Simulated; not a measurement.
## SiO2: deformation potentials from strained cells

Aim: how do the band edges of SiO2 move and split under small strains? The cell was relaxed beforehand at this level; its volume lies 7.8 % over that of the starting entry.

Method: DFT PBEsol, scalar-relativistic, plane waves, PAW; PAW set soft_1.

## Step 1: Starting point

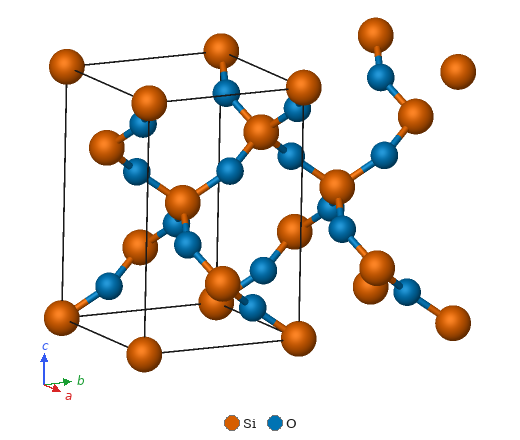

The starting structure, seen slightly off an axis (silicon orange, oxygen blue). 1×2×1 cells are drawn. This picture shows the conventional cell, with its axes. Bonds to atoms that aren't drawn are left out. Some periodic images of atoms are drawn too.

## Step 2: Tight relaxation

The runs that follow take small differences, which need a base closer to rest than an ordinary relaxation gives.

File input.yaml:

```yaml
crystal:
  lattice:
    - [-2.4902225713, 2.4902225713, 3.6690358154]
    - [2.4902225713, -2.4902225713, 3.6690358154]
    - [2.4902225713, 2.4902225713, -3.6690358154]
  atoms:
    - { symbol: Si, position: [0.0, 0.0, 0.0] }
    - { symbol: Si, position: [0.75, 0.25, 0.5] }
    - { symbol: O, position: [0.9717891287, 0.625, 0.8467891287] }
    - { symbol: O, position: [0.375, 0.2217891287, 0.3467891287] }
    - { symbol: O, position: [0.7782108713, 0.125, 0.1532108713] }
    - { symbol: O, position: [0.875, 0.0282108713, 0.6532108713] }
kpoints:
  mp_grid: { grid: [6, 6, 6] }
hamiltonian:
  xc: pbesol
  pseudopotentials: { kind: paw, paw: { folder: soft_1 }, xc_functional: pbe }
scf:
  occupations: { method: fixed }
output:
  forces: true
  stress: true
  eigenvalues: true
basis:
  ecutwfc: 600.0
relax:
  adjacent_minimum: "off"
  f_tol: 0.001
  max_steps: 60
  cell: { stress_tol: 0.01 }
```

Command:

```
dft run input.yaml --threads 8 --pin off --max-ram 16384MiB --backend cpu --events-out ev --progress --plain --runs-dir out
```

Numbers of over 12 decimals in the logs are rounded to 6 here.

Log:

```text
Engine: dft, aarch64-unknown-linux-gnu
Pseudopotentials: kind: paw
Pseudopotential: Si, paw, valence charge 4, recommended cutoff 420 eV (normal), soft_1/Si.paw
Pseudopotential: O, paw, valence charge 6, recommended cutoff 420 eV (normal), soft_1/O.paw
Functional definition: PBEsol
  exchange = pbesol_x
  correlation = pbesol_c
Crystal: 6 atoms, lattice volume = 91.010 Å³
[...]
cell:  # Å, volume = 91.0236 Å³
    - [-2.490766, 2.490766, 3.667992]
    - [2.490766, -2.490766, 3.667992]
    - [2.490766, 2.490766, -3.667992]
  atoms:
    - { symbol: Si, position: [0, 0, 0] }
    - { symbol: Si, position: [0.75, 0.250000, 0.5] }
    - { symbol: O, position: [0.971714, 0.625000, 0.846714] }
    - { symbol: O, position: [0.375, 0.221714, 0.346714] }
    - { symbol: O, position: [0.778286, 0.125000, 0.153286] }
    - { symbol: O, position: [0.875000, 0.028286, 0.653286] }
[key lines of the parts left out:]
SCF converged after 5 iterations
Free energy (F): -3493.289592 eV
Fermi energy:    0.579316 eV
P = ⅓ Tr σ = -0.0039 GPa (-0.039 kbar)
```

It took 5.7 s on 8 threads of Arm Neoverse V2, shared host; peak memory 0.5 GiB.

Little changed from the start: no atom moved by 0.005 Å and no cell edge by 0.1 %.

This step gave:

```yaml
free_energy: -3493.2896 eV
pressure: -0.003921 GPa
energy_per_atom: -582.2149 eV
volume_per_atom: 15.17 Å³/atom
vbm_k: 0, 0, 0
cbm_k: 0, 0, 0
gap_on_the_ground_state_mesh: 5.819 eV
direct_gap_on_the_ground_state_mesh: 5.819 eV
```

## Step 3: Curvature at the band edges

Central differences along 13 directions give the curvature at each extremum. Two step lengths are used, which the caption names.

File input.yaml:

```yaml
crystal:
  lattice:
    - [-2.4907661602, 2.4907661602, 3.6679915824]
    - [2.4907661602, -2.4907661602, 3.6679915824]
    - [2.4907661602, 2.4907661602, -3.6679915824]
  atoms:
    - { symbol: Si, position: [0.0, 0.0, 0.0] }
    - { symbol: Si, position: [0.75, 0.25, 0.5] }
    - { symbol: O, position: [0.9717135009, 0.625, 0.8467135009] }
    - { symbol: O, position: [0.375, 0.2217135009, 0.3467135009] }
    - { symbol: O, position: [0.7782864991, 0.125, 0.1532864991] }
    - { symbol: O, position: [0.875, 0.0282864991, 0.6532864991] }
kpoints:
  mp_grid: { grid: [6, 6, 6] }
hamiltonian:
  xc: pbesol
  pseudopotentials: { kind: paw, paw: { folder: soft_1 }, xc_functional: pbe }
scf:
  occupations: { method: gaussian, width: 0.01 }
  n_extra_bands: 12
output:
  eigenvalues: true
  eigenstates:
    kpoints:
      - [0.0, 0.0, 0.0]
      - [-0.003171342, 0.003171342, 0.003171342]
      - [0.003171342, -0.003171342, 0.003171342]
      - [0.004670232, 0.004670232, -0.004670232]
      - [0.0, 0.0, 0.004484955]
      - [-0.004484955, 0.004484955, 0.0]
      - [0.001059875, 0.00554483, -0.001059875]
      - [-0.00554483, -0.001059875, 0.00554483]
      [... 98 more points cut here ...]
basis:
  ecutwfc: 600.0
checkpoint:
  read: start.run
  write: ck
  compress: false
  write_wavefunctions: false
  write_every: 100000
```

Log:

```text
Warning: checkpoint.read: basis.xc_grid differs: saved 2, current 1 (points along each axis for each point of the dense box; where the key is left out runs that use forces, runs that use the stress, dielectric runs by a finite field, finite-displacement phonons, runs of phonons.displacement_patterns under a GGA or a meta-GGA, phonons by method: dfpt, dielectric runs by the response, runs on support functions, runs on [...]
[...]
--- Band table (eV; the first three rows and the last of 30) ---
  k-point 0: bands = [... 12 lower, -0.9442, -0.1175, 0.5794, 0.5794, 6.3989, 9.2481, 11.0014, 11.0014, ... 8 higher]
  k-point 1: bands = [... 12 lower, -1.0149, -0.0702, 0.4976, 0.5024, 6.9696, 9.5750, 10.3328, 10.8234, ... 8 higher]
  k-point 2: bands = [... 12 lower, -0.8383, -0.0877, 0.3132, 0.3474, 8.3041, 10.0603, 10.1551, 10.7329, ... 8 higher]
  k-point 29: bands = [... 12 lower, -0.8847, -0.8847, 0.2611, 0.2611, 9.3907, 9.3907, 10.6924, 10.6924, ... 8 higher]
[key lines of the parts left out:]
SCF converged after 2 iterations
Free energy (F): -3493.289759 eV
Fermi energy:    3.489127 eV
```

Run time: 5.7 s. Hardware: 8 threads; peak memory 0.54 GiB.

This step gave:

```
free energy                         : -3493.2898 eV
energy per atom                     : -582.2150 eV
gap                                 : 5.819 eV
gap on the ground-state mesh        : 5.820 eV
direct gap on the ground-state mesh : 5.820 eV
least direct gap at the extrema     : 5.819 eV
```

Principal masses from central differences at 0.008 and 0.03 1/Å; none where several bands meet, where no mass tensor could be fitted or where the gap at the point is too small for a parabola. Band extrema:

| band | point | k1 | k2 | k3 | valleys in the zone | degeneracy | E - E_VBM (eV) | direct gap there (eV) | m1 (m_e) | m2 (m_e) | m3 (m_e) | DOS mass of one valley (m_e) | conductivity mass (m_e) | non-parabolicity (1/eV) |
| --- | --- | --- | --- | --- | --- | --- | --- | --- | --- | --- | --- | --- | --- | --- |
| conduction | Γ | 0 | 0 | 0 | 1 | 1 | 5.819 | 5.819 | 0.542 | 0.55 | 0.55 | 0.547 | 0.547 | - |
| valence | Γ | 0 | 0 | 0 | 1 | 2 | 0 | 5.819 | - | - | - | - | - | - |

The refined gap is 5.819 eV, within a few meV of the value on the ground-state mesh.

## Step 4: Strained cell: uniform, +0.5 %

Uniform scaling of the cell gives the volume potentials and the stiffness against it.

The cell differs from the one that the last finished run ended in (a 5.085 → 5.111 Å, b 5.085 → 5.111 Å, c 5.085 → 5.111 Å).

File input.yaml:

```yaml
crystal:
  lattice:
    - [-2.503219991, 2.503219991, 3.6863315403]
    - [2.503219991, -2.503219991, 3.6863315403]
    - [2.503219991, 2.503219991, -3.6863315403]
  atoms:
    - { symbol: Si, position: [0.0, 0.0, 0.0] }
    - { symbol: Si, position: [0.75, 0.25, 0.5] }
    - { symbol: O, position: [0.9717135009, 0.625, 0.8467135009] }
    - { symbol: O, position: [0.375, 0.2217135009, 0.3467135009] }
    - { symbol: O, position: [0.7782864991, 0.125, 0.1532864991] }
    - { symbol: O, position: [0.875, 0.0282864991, 0.6532864991] }
kpoints:
  mp_grid: { grid: [4, 4, 4] }
hamiltonian:
  xc: pbesol
  pseudopotentials: { kind: paw, paw: { folder: soft_1 }, xc_functional: pbe }
scf:
  occupations: { method: gaussian, width: 0.01 }
  n_extra_bands: 9
output:
  forces: true
  stress: true
  eigenvalues: true
  eigenstates: { kpoints: [[0.0, 0.0, 0.0], [0.0, 0.0, 0.0]] }
  write_potential: true
  volumetric_format: npy
basis:
  ecutwfc: 600.0
relax:
  adjacent_minimum: "off"
  f_tol: 0.002
  max_steps: 30
```

Log:

```text
[...]
F+E_penalty+E_count = -3493.28800516 eV   max|allowed force component| = 1.502e-3 eV/Å
  atoms:
    - { symbol: Si, position: [1.154994688317299e-19, 0, 0] }
    - { symbol: Si, position: [0.75, 0.250000, 0.5] }
    - { symbol: O, position: [0.966135, 0.625000, 0.841135] }
    - { symbol: O, position: [0.375, 0.216135, 0.341135] }
    - { symbol: O, position: [0.783865, 0.125, 0.158865] }
    - { symbol: O, position: [0.875, 0.033865, 0.658865] }
[key lines of the parts left out:]
SCF converged after 5 iterations
Free energy (F): -3493.288005 eV
Fermi energy:    3.386110 eV
P = ⅓ Tr σ = -0.3478 GPa (-3.478 kbar)
```

Wall time 3.3 s (8 threads); peak memory 0.48 GiB.

Relaxation path:

| step | energy less that of the first step (eV) | largest force component (eV/Å) |
| --- | --- | --- |
| 1 | 0.0000 | 0.1564 |
| 2 | -0.0026 | 0.1299 |
| 3 | -0.0085 | 0.0088 |
| 4 | -0.0085 | 0.0015 |

The run keeps the 8 symmetry operations that it works with, so distortions that break them were not tested.

The atoms that moved most (Å):

| atom | dx | dy | dz | length |
| --- | --- | --- | --- | --- |
| O6 | 0.028 | 0.000 | 0.000 | 0.028 |
| O5 | 0.000 | 0.028 | 0.000 | 0.028 |
| O3 | 0.000 | -0.028 | 0.000 | 0.028 |
| O4 | -0.028 | 0.000 | 0.000 | 0.028 |

Final coordinates:

```
Si O
1.0
    -2.50322    2.50322    3.68633
     2.50322   -2.50322    3.68633
     2.50322    2.50322   -3.68633
Si O
2 4
Cartesian
  0.0000 0.0000 0.0000
  0.0000 2.5032 1.8432
  1.2516 2.9595 2.7647
  0.4563 1.2516 0.9216
  -1.2516 2.0470 2.7647
  -0.4563 3.7548 0.9216
```

A gap read on the k-mesh alone can miss the band edges.

From the run's Fermi level; bands 1 to 16 are filled. Levels at the listed points:

| k1 | k2 | k3 | band 14 (eV) | band 15 (eV) | band 16 (eV) | band 17 (eV) | band 18 (eV) | band 19 (eV) |
| --- | --- | --- | --- | --- | --- | --- | --- | --- |
| 0 | 0 | 0 | -3.53 | -2.886 | -2.886 | 2.886 | 5.776 | 7.319 |
| 0 | 0 | 0 | -3.53 | -2.886 | -2.886 | 2.886 | 5.776 | 7.319 |

The pressure is -0.35 GPa.

## Step 5: Strained cell: uniform, -0.5 %

The opposite sign, so that central differences cancel the even orders.

The cell differs from the one that the last finished run ended in (a 5.111 → 5.060 Å, b 5.111 → 5.060 Å, c 5.111 → 5.060 Å).

input.yaml: that of step 4 with these lines changed.

```diff
@@ -2,5 +2,5 @@
   lattice:
-    - [-2.503219991, 2.503219991, 3.6863315403]
-    - [2.503219991, -2.503219991, 3.6863315403]
-    - [2.503219991, 2.503219991, -3.6863315403]
+    - [-2.4783123294, 2.4783123294, 3.6496516245]
+    - [2.4783123294, -2.4783123294, 3.6496516245]
+    - [2.4783123294, 2.4783123294, -3.6496516245]
   atoms:
```

Log:

```text
[...]
Crystal: 6 atoms, lattice volume = 89.665 Å³
Basis set: ecut = 600 eV, 2979 PW (Γ), exchange–correlation on 90×90×90 points (8 copies of the dense FFT grid, shifted against one another)
Bands: 25, of which v1, the nominal top of the filled ones, is band 16 counted from 1 (15 counted from 0)
Symmetry: 8 space group operations
[...]
F+E_penalty+E_count = -3493.28787879 eV   max|allowed force component| = 3.610e-4 eV/Å
  atoms:
    - { symbol: Si, position: [1.1666026751336222e-19, -1.4582533439170274e-19, 0] }
    - { symbol: Si, position: [0.750000, 0.25, 0.500000] }
    - { symbol: O, position: [0.976947, 0.625000, 0.851947] }
    - { symbol: O, position: [0.375000, 0.226947, 0.351947] }
    - { symbol: O, position: [0.773053, 0.125000, 0.148053] }
    - { symbol: O, position: [0.875000, 0.023053, 0.648053] }
[key lines of the parts left out:]
SCF converged after 5 iterations
Free energy (F): -3493.287879 eV
Fermi energy:    3.595973 eV
P = ⅓ Tr σ = 0.3977 GPa (3.977 kbar)
```

Elapsed: 3.5 s, on 8 threads; peak memory 0.47 GiB.

Step by step:

| step | energy less that of the first step (eV) | largest force component (eV/Å) |
| --- | --- | --- |
| 1 | 0.0000 | 0.1632 |
| 2 | -0.0025 | 0.1376 |
| 3 | -0.0086 | 0.0084 |
| 4 | -0.0086 | 0.0004 |

The run keeps the 8 symmetry operations that it works with, so distortions that break them were not tested.

The atoms that moved most (Å):

| atom | dx | dy | dz | length |
| --- | --- | --- | --- | --- |
| O3 | 0.000 | 0.026 | 0.000 | 0.026 |
| O4 | 0.026 | 0.000 | 0.000 | 0.026 |
| O6 | -0.026 | 0.000 | 0.000 | 0.026 |
| O5 | 0.000 | -0.026 | 0.000 | 0.026 |

Final coordinates:

```xyz
6
Lattice="-2.4783 2.4783 3.6497 2.4783 -2.4783 3.6497 2.4783 2.4783 -3.6497" Properties=species:S:1:pos:R:3 pbc="T T T"
Si    0.0000    0.0000    0.0000
Si    0.0000    2.4783    1.8248
O     1.2392    2.9836    2.7372
O     0.5053    1.2392    0.9124
O    -1.2392    1.9730    2.7372
O    -0.5053    3.7175    0.9124
```

From the run's Fermi level; bands 1 to 16 are filled. Levels at the listed points:

| k1 | k2 | k3 | band 14 (eV) | band 15 (eV) | band 16 (eV) | band 17 (eV) | band 18 (eV) | band 19 (eV) |
| --- | --- | --- | --- | --- | --- | --- | --- | --- |
| 0 | 0 | 0 | -3.68 | -2.933 | -2.933 | 2.933 | 5.741 | 7.704 |
| 0 | 0 | 0 | -3.68 | -2.933 | -2.933 | 2.933 | 5.741 | 7.704 |

The pressure is 0.40 GPa.

First to last step the energy falls by 0.009 eV; the largest move, 0.026 Å, is that of O3 and 3 other atoms alike.

## Step 6: Strained cell: along x, +0.5 %

A stretch along x gives the potentials and stresses for that axis.

The cell differs from the one that the last finished run ended in (a 5.060 → 5.092 Å, b 5.060 → 5.092 Å, c 5.060 → 5.092 Å, α 121.3 → 121.1°).

input.yaml: that of step 5 with these lines changed.

```diff
@@ -2,5 +2,5 @@
   lattice:
-    - [-2.4783123294, 2.4783123294, 3.6496516245]
-    - [2.4783123294, -2.4783123294, 3.6496516245]
-    - [2.4783123294, 2.4783123294, -3.6496516245]
+    - [-2.503219991, 2.4907661602, 3.6679915824]
+    - [2.503219991, -2.4907661602, 3.6679915824]
+    - [2.503219991, 2.4907661602, -3.6679915824]
   atoms:
```

Log:

```text
[...]
Crystal: 6 atoms, lattice volume = 91.479 Å³
Basis set: ecut = 600 eV, 3043 PW (Γ), exchange–correlation on 90×90×90 points (8 copies of the dense FFT grid, shifted against one another)
Bands: 25, of which v1, the nominal top of the filled ones, is band 16 counted from 1 (15 counted from 0)
Symmetry: 4 space group operations
[...]
F+E_penalty+E_count = -3493.28898658 eV   max|allowed force component| = 5.365e-4 eV/Å
  atoms:
    - { symbol: Si, position: [-0.000347215, -0.000347215, 0.0] }
    - { symbol: Si, position: [0.750347, 0.250347, 0.5] }
    - { symbol: O, position: [0.969720, 0.625000, 0.844720] }
    - { symbol: O, position: [0.375, 0.219863, 0.344863] }
    - { symbol: O, position: [0.780280, 0.125000, 0.155280] }
    - { symbol: O, position: [0.875, 0.030137, 0.655137] }
[key lines of the parts left out:]
SCF converged after 4 iterations
Free energy (F): -3493.288987 eV
Fermi energy:    3.455313 eV
P = ⅓ Tr σ = -0.0910 GPa (-0.910 kbar)
```

The job ended after 5.3 s (8 threads; peak memory 0.5 GiB; 34 s of CPU time).

Step by step:

| step | energy less that of the first step (eV) | largest force component (eV/Å) |
| --- | --- | --- |
| 1 | 0.0000 | 0.1398 |
| 2 | -0.0006 | 0.0847 |
| 3 | -0.0014 | 0.0244 |
| 4 | -0.0014 | 0.0006 |
| 5 | -0.0014 | 0.0005 |

The run keeps the 4 symmetry operations that it works with, so distortions that break them were not tested.

Final coordinates:

```xyz
6
Lattice="-2.5032 2.4908 3.6680 2.5032 -2.4908 3.6680 2.5032 2.4908 -3.6680" Properties=species:S:1:pos:R:3 pbc="T T T"
Si    0.0000    0.0000   -0.0025
Si    0.0000    2.4908    1.8365
O     1.2516    2.9626    2.7510
O     0.4749    1.2454    0.9170
O    -1.2516    2.0189    2.7510
O    -0.4749    3.7361    0.9170
```

From the run's Fermi level; bands 1 to 16 are filled. Levels at the listed points:

| k1 | k2 | k3 | band 14 (eV) | band 15 (eV) | band 16 (eV) | band 17 (eV) | band 18 (eV) | band 19 (eV) |
| --- | --- | --- | --- | --- | --- | --- | --- | --- |
| 0 | 0 | 0 | -3.579 | -2.905 | -2.902 | 2.902 | 5.763 | 7.419 |
| 0 | 0 | 0 | -3.579 | -2.905 | -2.902 | 2.902 | 5.763 | 7.419 |

The relaxation ends 0.2 meV an atom lower, with a largest force component of 5.4e-4 eV/Å.

## Step 7: Strained cell: along x, -0.5 %

The same strain reversed: the difference of the two runs gives the linear term.

The cell differs from the one that the last finished run ended in (a 5.092 → 5.079 Å, b 5.092 → 5.079 Å, c 5.092 → 5.079 Å, α 121.1 → 121.6°, γ 87.8 → 87.5°).

input.yaml: that of step 6 with these lines changed.

```diff
@@ -2,5 +2,5 @@
   lattice:
-    - [-2.503219991, 2.4907661602, 3.6679915824]
-    - [2.503219991, -2.4907661602, 3.6679915824]
-    - [2.503219991, 2.4907661602, -3.6679915824]
+    - [-2.4783123294, 2.4907661602, 3.6679915824]
+    - [2.4783123294, -2.4907661602, 3.6679915824]
+    - [2.4783123294, 2.4907661602, -3.6679915824]
   atoms:
```

Log:

```text
[...]
Crystal: 6 atoms, lattice volume = 90.569 Å³
Basis set: ecut = 600 eV, 3035 PW (Γ), exchange–correlation on 90×90×90 points (8 copies of the dense FFT grid, shifted against one another)
Bands: 25, of which v1, the nominal top of the filled ones, is band 16 counted from 1 (15 counted from 0)
Symmetry: 4 space group operations
[...]
F+E_penalty+E_count = -3493.28896430 eV   max|allowed force component| = 1.087e-4 eV/Å
  atoms:
    - { symbol: Si, position: [0.00034513, 0.00034513, 0] }
    - { symbol: Si, position: [0.749655, 0.249655, 0.500000] }
    - { symbol: O, position: [0.973626, 0.625000, 0.848626] }
    - { symbol: O, position: [0.375, 0.223486, 0.348486] }
    - { symbol: O, position: [0.776374, 0.125, 0.151374] }
    - { symbol: O, position: [0.875, 0.026514, 0.651514] }
[key lines of the parts left out:]
SCF converged after 3 iterations
Free energy (F): -3493.288964 eV
Fermi energy:    3.525049 eV
P = ⅓ Tr σ = 0.1034 GPa (1.034 kbar)
```

It took 5.2 s on 8 threads; peak memory 0.48 GiB.

The steps of the relaxation:

| step | energy less that of the first step (eV) | largest force component (eV/Å) |
| --- | --- | --- |
| 1 | 0.0000 | 0.1451 |
| 2 | -0.0005 | 0.0878 |
| 3 | -0.0014 | 0.0256 |
| 4 | -0.0014 | 0.0001 |
| 5 | -0.0014 | 0.0001 |

The run keeps the 4 symmetry operations that it works with, so distortions that break them were not tested.

The relaxed structure:

```xyz
6
Lattice="-2.4783 2.4908 3.6680 2.4783 -2.4908 3.6680 2.4783 2.4908 -3.6680" Properties=species:S:1:pos:R:3 pbc="T T T"
Si    0.0000    0.0000    0.0025
Si    0.0000    2.4908    1.8315
O     1.2392    2.9821    2.7510
O     0.4882    1.2454    0.9170
O    -1.2392    1.9995    2.7510
O    -0.4882    3.7361    0.9170
```

From the run's Fermi level; bands 1 to 16 are filled. Levels at the listed points:

| k1 | k2 | k3 | band 14 (eV) | band 15 (eV) | band 16 (eV) | band 17 (eV) | band 18 (eV) | band 19 (eV) |
| --- | --- | --- | --- | --- | --- | --- | --- | --- |
| 0 | 0 | 0 | -3.635 | -2.919 | -2.916 | 2.916 | 5.754 | 7.539 |
| 0 | 0 | 0 | -3.635 | -2.919 | -2.916 | 2.916 | 5.754 | 7.539 |

The relaxation ends 0.2 meV an atom lower, with a largest force component of 1.1e-4 eV/Å.

(Continued in part 2 of 2.)

[Launcher and loader lines and one remark on files are left out of these logs.]

[Logs are printed without paths, hosts, clocks, repeated set-up lines and the standing remarks that a program may print on its own settings, such as how far it seeks lower states.]

[Hosts, paths, dates, database ids (printed as entryN), source tags and the programs' standing remarks are cut or masked in the printed files.]
